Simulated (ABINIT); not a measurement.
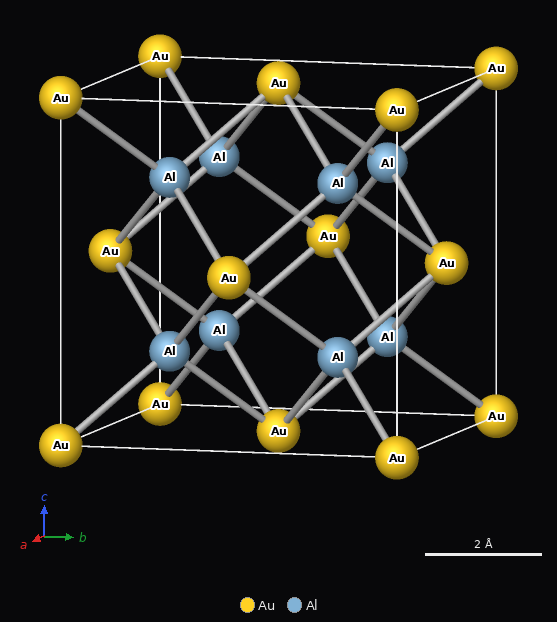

*The input geometry (ball-and-stick view of the cell 4 times as large as that of the calculation, set on its symmetry axes, seen slightly off an axis). An atom can appear more than once, as a periodic image.*

Near neighbours in the periodic cell (some may lie outside the picture): Au has 8 Al at 2.62 Å; Al has 4 Au at 2.62 Å.

# Run report: Al2Au, positron calculation (part 1 of 2)

System: Al2Au (Fm-3m, 3 atoms in the cell).
Method: Kohn-Sham DFT of a periodic cell, PBE, JTH PAW PBE v2.0, no spin polarisation (ABINIT 10.8.3).

The structure derives from an entry of the Crystallography Open Database.

The input:
```
# Datasets
ndtset 2

# Pseudopotentials
pp_dirpath "./"
pseudos "Au.GGA_PBE-JTH.xml, Al.GGA_PBE-JTH.xml"

# Structure
acell 4.2849167489 4.2849167489 4.2849167489 Angstrom
rprim
     0.0000000000     0.7071067812     0.7071067812
     0.7071067812     0.0000000000     0.7071067812
     0.7071067812     0.7071067812     0.0000000000
ntypat 2
znucl 79 13
natom 3
typat 1 2 2
chkprim 0
chksymtnons 0
tolsym 1.0e-6
xred
            0.0            0.0            0.0
            3/4            3/4            3/4
            1/4            1/4            1/4

# Plane-wave basis
ecut 20.0
pawecutdg 40.0
ecutsm 0.5

# Exchange and correlation
ixc 11

# SCF cycle
nstep 80

# Output
iomode 3
prteig 0
prtebands 0
prtwf 0

# Dataset 1: electrons
kptopt1 1
ngkpt1 6 6 6
nshiftk1 1
shiftk1 0.0 0.0 0.0
nband1 13
occopt1 3
tsmear1 0.136 eV
tolvrs1 1.0e-10
prtden1 1

# Dataset 2: positron in the electrons' density
positron2 1
ixcpositron2 11
getden2 1
kptopt2 0
nkpt2 1
kpt2 0.0 0.0 0.0
nband2 1
occopt2 2
occ2 1.0
posocc2 1.0
toldfe2 1.0e-7
nline2 10
nnsclo2 2
optforces2 0
optstress2 0
prtden2 0
```

Run on 1 thread of Arm Neoverse V1, 112 GiB of memory available, shared host.

Launch command:
```bash
abinit run.abi > log 2>&1
```

Output:
```
.Version 10.8.3 of ABINIT
 DATASET    1 : space group Fm -3 m (#225); Bravais cF (face-center cubic)
================================================================================
 Values of the parameters that define the memory need for DATASET  1.
     intxc =       0    ionmov =       0      iscf =      17    lmnmax =      18
     lnmax =       6     mgfft =      36  mpssoang =       3    mqgrid =    3001
     natom =       3  nloc_mem =       2    nspden =       1   nspinor =       1
    nsppol =       1      nsym =      48    n1xccc =       1    ntypat =       2
    occopt =       3   xclevel =       2
       mpw =        1624          nfft =       46656          nkpt =          16
 PAW method is used; the additional fine FFT grid is defined by:
   mgfftf=        48    nfftf =    110592
================================================================================
================================================================================

 DATASET    2 : space group Fm -3 m (#225); Bravais cF (face-center cubic)
================================================================================
 Values of the parameters that define the memory need for DATASET  2.
     intxc =       0    ionmov =       0      iscf =      17    lmnmax =      18
     lnmax =       6     mgfft =      36  mpssoang =       3    mqgrid =    3001
     natom =       3  nloc_mem =       2    nspden =       1   nspinor =       1
    nsppol =       1      nsym =      48    n1xccc =       1    ntypat =       2
    occopt =       2   xclevel =       2
       mpw =         820          nfft =       46656          nkpt =           1
 PAW method is used; the additional fine FFT grid is defined by:
   mgfftf=        48    nfftf =    110592
================================================================================
================================================================================

--------------------------------------------------------------------------------
------------- Echo of variables that govern the present computation ------------
--------------------------------------------------------------------------------
 -outvars: echo values of preprocessed input variables --------
            acell      8.0973191277E+00  8.0973191277E+00  8.0973191277E+00 Bohr
              amu      1.96966540E+02  2.69815390E+01
          chkprim           0
      chksymtnons           0
             ecut      2.00000000E+01 Hartree
           ecutsm      5.00000000E-01 Hartree
           getden1          0
           getden2          1
              ixc          11
      ixcpositron1          1
      ixcpositron2         11
           jdtset        1    2
           kptopt1          1
           kptopt2          0
         kptrlatt        6    0    0      0    6    0      0    0    6
          kptrlen1     4.85839148E+01
          kptrlen2     3.00000000E+01
            natom           3
            nband1         13
            nband2          1
           ndtset           2
            ngfft          36      36      36
          ngfftdg          48      48      48
             nkpt1         16
             nkpt2          1
            nline1          4
            nline2         10
           nnsclo1          0
           nnsclo2          2
            nstep          80
             nsym          48
           ntypat           2
           occopt1          3
           occopt2          2
        optforces1          2
        optforces2          0
        optstress1          1
        optstress2          0
        pawecutdg      4.00000000E+01 Hartree
         positron1          0
         positron2          1
           prtden1          1
           prtden2          0
        prtebands           0
           prteig           0
            prtwf           0
            rprim      0.0000000000E+00  7.0710678120E-01  7.0710678120E-01
                       7.0710678120E-01  0.0000000000E+00  7.0710678120E-01
                       7.0710678120E-01  7.0710678120E-01  0.0000000000E+00
           shiftk1     0.00000000E+00  0.00000000E+00  0.00000000E+00
           shiftk2     5.00000000E-01  5.00000000E-01  5.00000000E-01
          spgroup         225
           toldfe1     0.00000000E+00 Hartree
           toldfe2     1.00000000E-07 Hartree
           tolsym      1.00000000E-06
           tolvrs1     1.00000000E-10
           tolvrs2     0.00000000E+00
           tsmear1     4.99790782E-03 Hartree
           tsmear2     1.00000000E-02 Hartree
            typat      1  2  2
           useylm           1
           xangst      0.0000000000E+00  0.0000000000E+00  0.0000000000E+00
                       4.5448405350E+00  4.5448405350E+00  4.5448405350E+00
                       1.5149468450E+00  1.5149468450E+00  1.5149468450E+00
            xcart      0.0000000000E+00  0.0000000000E+00  0.0000000000E+00
                       8.5885038971E+00  8.5885038971E+00  8.5885038971E+00
                       2.8628346324E+00  2.8628346324E+00  2.8628346324E+00
             xred      0.0000000000E+00  0.0000000000E+00  0.0000000000E+00
                       7.5000000000E-01  7.5000000000E-01  7.5000000000E-01
                       2.5000000000E-01  2.5000000000E-01  2.5000000000E-01
            znucl       79.00000   13.00000

================================================================================

 chkinp: Checking input parameters for consistency, jdtset=   1.

 chkinp: Checking input parameters for consistency, jdtset=   2.

================================================================================
== DATASET  1 ==================================================================

--- !DatasetInfo
iteration_state: {dtset: 1, }
dimensions: {natom: 3, nkpt: 16, mband: 13, nsppol: 1, nspinor: 1, nspden: 1, mpw: 1624, }
cutoff_energies: {ecut:  20.0, pawecutdg:  40.0, }
electrons: {nelect:   1.70000000E+01, charge:   0.00000000E+00, occopt:   3.00000000E+00, tsmear:   4.99790782E-03, }
meta: {optdriver: 0, ionmov: 0, optcell: 0, iscf: 17, paral_kgb: 0, }
...

 Exchange-correlation functional for the present dataset will be:
  GGA: Perdew-Burke-Ernzerhof functional - ixc=11
  J.P.Perdew, K.Burke, M.Ernzerhof, PRL 77, 3865 (1996)

 Real(R)+Recip(G) space primitive vectors, cartesian coordinates (Bohr,Bohr^-1):
 R(1)=  0.0000000  5.7256693  5.7256693  G(1)= -0.0873260  0.0873260  0.0873260
 R(2)=  5.7256693  0.0000000  5.7256693  G(2)=  0.0873260 -0.0873260  0.0873260
 R(3)=  5.7256693  5.7256693  0.0000000  G(3)=  0.0873260  0.0873260 -0.0873260
 Unit cell volume ucvol=  3.7541254E+02 bohr^3
 Angles (23,13,12)=  6.00000000E+01  6.00000000E+01  6.00000000E+01 degrees

 Coarse grid specifications (used for wave-functions):

 getcut: wavevector=  0.0000  0.0000  0.0000  ngfft=  36  36  36
         ecut(hartree)=     20.000   => boxcut(ratio)=   2.20842

 getcut : COMMENT -
  Note that boxcut > 2.2 ; recall that boxcut=Gcut(box)/Gcut(sphere) = 2
  is sufficient for exact treatment of convolution.
  Such a large boxcut is a waste : you could raise ecut
  e.g. ecut=   24.385533 Hartrees makes boxcut=2

 Fine grid specifications (used for densities):

 getcut: wavevector=  0.0000  0.0000  0.0000  ngfft=  48  48  48
         ecut(hartree)=     40.000   => boxcut(ratio)=   2.08212

--- Pseudopotential description ------------------------------------------------
- pspini: atom type   1  psp file is ./Au.GGA_PBE-JTH.xml
 Pseudopotential format is: paw10
 basis_size (lnmax)=  6 (lmn_size= 18), orbitals=   0   0   1   1   2   2
 Spheres core radius: rc_sph= 2.50869560
 Shapefunction is SIN type: shapef(r)=[sin(pi*r/rshp)/(pi*r/rshp)]**2
 Radius for shape functions =  2.26305713
 Compensation charge density is not taken into account in XC energy/potential

- pspini: atom type   2  psp file is ./Al.GGA_PBE-JTH.xml
 Pseudopotential format is: paw10
 basis_size (lnmax)=  4 (lmn_size=  8), orbitals=   0   0   1   1
 Spheres core radius: rc_sph= 1.90363307
 Shapefunction is SIN type: shapef(r)=[sin(pi*r/rshp)/(pi*r/rshp)]**2
 Radius for shape functions =  1.60786206
 Compensation charge density is not taken into account in XC energy/potential

   4.74247219E+02                                ecore*ucvol(ha*bohr**3)
--------------------------------------------------------------------------------

================================================================================

--- !BeginCycle
iteration_state: {dtset: 1, }
solver: {iscf: 17, nstep: 80, nline: 4, wfoptalg: 10, }
tolerances: {tolvrs: 1.00E-10, }
...

     iter   Etot(hartree)      deltaE(h)  residm     nres2
 ETOT  1  -38.359555973650    -3.836E+01 9.913E-02 2.849E+01
 ETOT  2  -38.547311871559    -1.878E-01 7.194E-03 2.645E+01
 ETOT  3  -38.405246427562     1.421E-01 5.051E-03 3.232E+00
 ETOT  4  -38.416578975894    -1.133E-02 2.790E-03 2.510E+00
 ETOT  5  -38.414234147546     2.345E-03 1.623E-03 1.429E+00
 ETOT  6  -38.415714586888    -1.480E-03 5.496E-04 9.044E-01
 ETOT  7  -38.415643348907     7.124E-05 6.000E-04 8.794E-01
 ETOT  8  -38.417530268038    -1.887E-03 1.661E-04 1.216E+00
 ETOT  9  -38.418292992746    -7.627E-04 1.704E-04 1.389E+00
 ETOT 10  -38.418425791814    -1.328E-04 5.838E-05 1.332E+00
 ETOT 11  -38.417273511584     1.152E-03 4.947E-05 8.607E-01
 ETOT 12  -38.417441037079    -1.675E-04 4.319E-05 8.768E-01
 ETOT 13  -38.415446660351     1.994E-03 8.840E-05 5.110E-02
 ETOT 14  -38.415598596324    -1.519E-04 8.316E-05 4.750E-03
 ETOT 15  -38.415654284748    -5.569E-05 6.188E-05 1.260E-02
 ETOT 16  -38.415652023696     2.261E-06 5.053E-05 1.144E-02
 ETOT 17  -38.415678198489    -2.617E-05 4.487E-05 2.439E-02
 ETOT 18  -38.415666693613     1.150E-05 4.370E-05 2.072E-02
 ETOT 19  -38.415626424409     4.027E-05 3.521E-05 1.310E-03
 ETOT 20  -38.415632989609    -6.565E-06 2.007E-05 2.280E-03
 ETOT 21  -38.415627980984     5.009E-06 2.212E-05 1.610E-04
 ETOT 22  -38.415629065460    -1.084E-06 1.558E-05 3.088E-04
 ETOT 23  -38.415629799448    -7.340E-07 1.740E-05 5.432E-04
 ETOT 24  -38.415629418656     3.808E-07 1.123E-05 4.291E-04
 ETOT 25  -38.415628530748     8.879E-07 1.260E-05 1.154E-05
 ETOT 26  -38.415628772437    -2.417E-07 8.191E-06 5.381E-05
 ETOT 27  -38.415628932445    -1.600E-07 8.918E-06 1.305E-04
 ETOT 28  -38.415628947088    -1.464E-08 5.911E-06 1.518E-04
 ETOT 29  -38.415628916586     3.050E-08 6.457E-06 1.365E-04
 ETOT 30  -38.415629098669    -1.821E-07 4.303E-06 2.267E-04
 ETOT 31  -38.415628689841     4.088E-07 4.703E-06 1.531E-05
 ETOT 32  -38.415628686903     2.939E-09 3.051E-06 3.440E-07
 ETOT 33  -38.415628695871    -8.968E-09 3.236E-06 1.490E-06
 ETOT 34  -38.415628690986     4.885E-09 2.167E-06 2.153E-07
 ETOT 35  -38.415628691772    -7.853E-10 2.304E-06 5.052E-07
 ETOT 36  -38.415628691227     5.448E-10 1.544E-06 8.372E-08
 ETOT 37  -38.415628691634    -4.067E-10 1.636E-06 2.856E-08
 ETOT 38  -38.415628691490     1.439E-10 1.105E-06 8.113E-09
 ETOT 39  -38.415628691418     7.175E-11 1.160E-06 8.580E-11

 At SCF step   39       nres2   =  8.58E-11 < tolvrs=  1.00E-10 =>converged.

 Cartesian components of stress tensor (hartree/bohr^3)
  sigma(1 1)= -2.62354296E-06  sigma(3 2)=  0.00000000E+00
  sigma(2 2)= -2.62354296E-06  sigma(3 1)=  0.00000000E+00
  sigma(3 3)= -2.62354296E-06  sigma(2 1)=  0.00000000E+00
```
